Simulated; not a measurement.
**The first electron to leave Tl¹²⁺**

Tl¹²⁺ stands in [Xe] 4f14 5d(3/2: 1, 5/2: 0). From which sub-shell is an electron easiest to take? Each removal is a run of its own. The parent's configuration is the lowest that an earlier search found at this level.

Method: Dirac Kohn-Sham, PBE, spin-unpolarised, spherical densities, finite nucleus. Code: a radial shooting solver on a logarithmic mesh, Libxc functionals.

1 further run of the same task is left out (set aside as unsound or not needed).

### 1 What is computed

```
element            : thallium (Z = 81)
charge             : +12
electrons          : 69
configuration      : [Xe] 4f14 5d(3/2: 1, 5/2: 0)
nuclear rms radius : 5.4759 fm
```

In the logs a row gives level, spin channel, occupation and eigenvalue; Etot, Ekin, Encl (electron-nucleus), Eh (Hartree) and Exc are energies, all in hartree; err is the last residual, it the number of iterations.

A shell typed twice in an input gives the lower j, then the higher j.

### 2 The parent, Tl¹²⁺

From an earlier run at this level the parent has E = -20241.560461 hartree and these outer levels (eV):

| level | occupation | energy (eV) |
| --- | --- | --- |
| 4d5/2 | 6 | -584.13 |
| 5s1/2 | 2 | -338.49 |
| 4f5/2 | 6 | -334.07 |
| 4f7/2 | 8 | -329.36 |
| 5p1/2 | 2 | -296.39 |
| 5p3/2 | 4 | -272.35 |
| 5d3/2 | 1 | -208.61 |
| 5d5/2 | 0 | -204.76 |

### 3 Remove 5d3/2: [Xe] 4f14

Settings of this run:

```text
Z 81
configuration [Xe] 4f14
relativity Dirac
functional pbe,pbe
spin unpolarised
j_filling energy
nucleus finite rms 5.4759 fm
c 137.035999084
```

Log:

```text
1s1/2   1   2.0000       -3148.82722573
2s1/2   1   2.0000        -567.81660255
2p1/2   1   2.0000        -545.62867873
2p3/2   1   4.0000        -469.72150227
3s1/2   1   2.0000        -142.42114539
3p1/2   1   2.0000        -132.37434791
3p3/2   1   4.0000        -115.48679270
3d3/2   1   4.0000         -98.85003583
3d5/2   1   6.0000         -95.24063988
4s1/2   1   2.0000         -38.73815013
4p1/2   1   2.0000         -34.39631171
4p3/2   1   4.0000         -30.27643273
4d3/2   1   4.0000         -23.17092080
4d5/2   1   6.0000         -22.39896765
4f5/2   1   6.0000         -13.20440508
4f7/2   1   8.0000         -13.03082601
5s1/2   1   2.0000         -13.29034307
5p1/2   1   2.0000         -11.72897326
5p3/2   1   4.0000         -10.82317356
Etot -20233.507822034677
Ekin 23434.20875674291
Encl -50490.37707408971
Eh 7195.465598053833
Exc -372.80510274171377
err 8.311131023585212e-10
it 15
```

E − E(parent) = 219.12 eV.

### 4 Remove 5p3/2: [Kr] 4d10 4f14 5s2 5p(1/2: 2, 3/2: 3) 5d(3/2: 1, 5/2: 0)

Settings, as their differences from step 3:

```diff
@@ -1,3 +1,3 @@
 Z 81
-configuration [Xe] 4f14
+configuration [Kr] 4d10 4f14 5s2 5p2 5p3 5d1 5d0
 relativity Dirac
```

Log:

```text
1s1/2   1   2.0000       -3148.94172096
2s1/2   1   2.0000        -567.89739350
2p1/2   1   2.0000        -545.71429543
2p3/2   1   4.0000        -469.80352496
3s1/2   1   2.0000        -142.49851865
3p1/2   1   2.0000        -132.45223409
3p3/2   1   4.0000        -115.56439024
3d3/2   1   4.0000         -98.92592626
3d5/2   1   6.0000         -95.31652802
4s1/2   1   2.0000         -38.81515011
4p1/2   1   2.0000         -34.47332828
4p3/2   1   4.0000         -30.35297554
4d3/2   1   4.0000         -23.24662595
4d5/2   1   6.0000         -22.47442672
4f5/2   1   6.0000         -13.27840176
4f7/2   1   8.0000         -13.10464687
5s1/2   1   2.0000         -13.34226201
5p1/2   1   2.0000         -11.77823346
5p3/2   1   3.0000         -10.86814936
5d3/2   1   1.0000          -8.48059226
5d5/2   1   0.0000          -8.33095856
Etot -20231.123271182572
Ekin 23431.700914867783
Encl -50480.53875471982
Eh 7190.3596260341465
Exc -372.64505736468215
err 8.743969765813079e-10
it 15
```

E − E(parent) = 284.01 eV.

### 5 Remove 5p1/2: [Kr] 4d10 4f14 5s2 5p(1/2: 1, 3/2: 4) 5d(3/2: 1, 5/2: 0)

Settings of this run:

```text
Z 81
configuration [Kr] 4d10 4f14 5s2 5p1 5p4 5d1 5d0
relativity Dirac
functional pbe,pbe
spin unpolarised
j_filling energy
nucleus finite rms 5.4759 fm
c 137.035999084
```

Log:

```text
1s1/2   1   2.0000       -3149.01957311
2s1/2   1   2.0000        -567.95844039
2p1/2   1   2.0000        -545.77663396
2p3/2   1   4.0000        -469.86433277
3s1/2   1   2.0000        -142.55393657
3p1/2   1   2.0000        -132.50793867
3p3/2   1   4.0000        -115.61952784
3d3/2   1   4.0000         -98.98128584
3d5/2   1   6.0000         -95.37172836
4s1/2   1   2.0000         -38.86759296
4p1/2   1   2.0000         -34.52563634
4p3/2   1   4.0000         -30.40476001
4d3/2   1   4.0000         -23.29778027
4d5/2   1   6.0000         -22.52532128
4f5/2   1   6.0000         -13.32781988
4f7/2   1   8.0000         -13.15389264
5s1/2   1   2.0000         -13.37389125
5p1/2   1   1.0000         -11.80798578
5p3/2   1   4.0000         -10.89497056
5d3/2   1   1.0000          -8.50317519
5d5/2   1   0.0000          -8.35282848
Etot -20230.211720288502
Ekin 23428.440417412545
Encl -50472.93996525649
Eh 7186.844410693244
Exc -372.5565831378005
err 9.196374118122327e-10
it 15
```

E − E(parent) = 308.81 eV.

### 6 Remove 4f7/2: [Xe] 4f(5/2: 6, 7/2: 7) 5d(3/2: 1, 5/2: 0)

Settings of this run:

```text
Z 81
configuration [Xe] 4f6 4f7 5d1 5d0
relativity Dirac
functional pbe,pbe
spin unpolarised
j_filling energy
nucleus finite rms 5.4759 fm
c 137.035999084
```

Log:

```text
1s1/2   1   2.0000       -3149.39676918
2s1/2   1   2.0000        -568.43717259
2p1/2   1   2.0000        -546.23531462
2p3/2   1   4.0000        -470.33786490
3s1/2   1   2.0000        -143.12646692
3p1/2   1   2.0000        -133.07554002
3p3/2   1   4.0000        -116.19113092
3d3/2   1   4.0000         -99.54625494
3d5/2   1   6.0000         -95.93904073
4s1/2   1   2.0000         -39.33591073
4p1/2   1   2.0000         -34.99092238
4p3/2   1   4.0000         -30.83944647
4d3/2   1   4.0000         -23.72789526
4d5/2   1   6.0000         -22.94613725
4f5/2   1   6.0000         -13.75157947
4f7/2   1   7.0000         -13.57314736
5s1/2   1   2.0000         -13.52574860
5p1/2   1   2.0000         -11.94591681
5p3/2   1   4.0000         -11.01314611
5d3/2   1   1.0000          -8.59691046
5d5/2   1   0.0000          -8.44289084
Etot -20228.726219477776
Ekin 23430.923603101983
Encl -50445.115147057135
Eh 7157.216806232394
Exc -371.7514817550177
err 9.616010063956254e-10
it 15
```

E − E(parent) = 349.24 eV.

### 7 Results

| case | final configuration | Δ-SCF (eV) | −ε of the level emptied (eV) |
| --- | --- | --- | --- |
| remove 5d3/2 | [Xe] 4f14 | 219.12 | 208.61 |
| remove 5p3/2 | [Kr] 4d10 4f14 5s2 5p(1/2: 2, 3/2: 3) 5d(3/2: 1, 5/2: 0) | 284.01 | 272.35 |
| remove 5p1/2 | [Kr] 4d10 4f14 5s2 5p(1/2: 1, 3/2: 4) 5d(3/2: 1, 5/2: 0) | 308.81 | 296.39 |
| remove 4f7/2 | [Xe] 4f(5/2: 6, 7/2: 7) 5d(3/2: 1, 5/2: 0) | 349.24 | 329.36 |

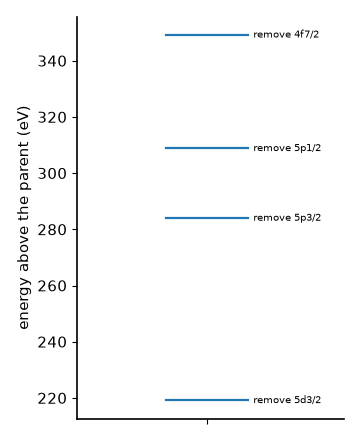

Cost of each removal (blue) and rearrangement (red).

What this shows: Removal from 5d3/2 costs least (219.12 eV), ahead of 5p3/2 (284.01 eV). 5d3/2 is also the highest occupied level of the parent. NIST lists 218 eV (semi-empirical), between the same two configurations. Spin polarisation and multiplet splitting are left out, so open shells lie too high by an amount that depends on their filling.

Run times: 5 timed runs behind this took 0.19 to 0.21 s of wall time each (median 0.2 s), on one thread (processor not recorded).
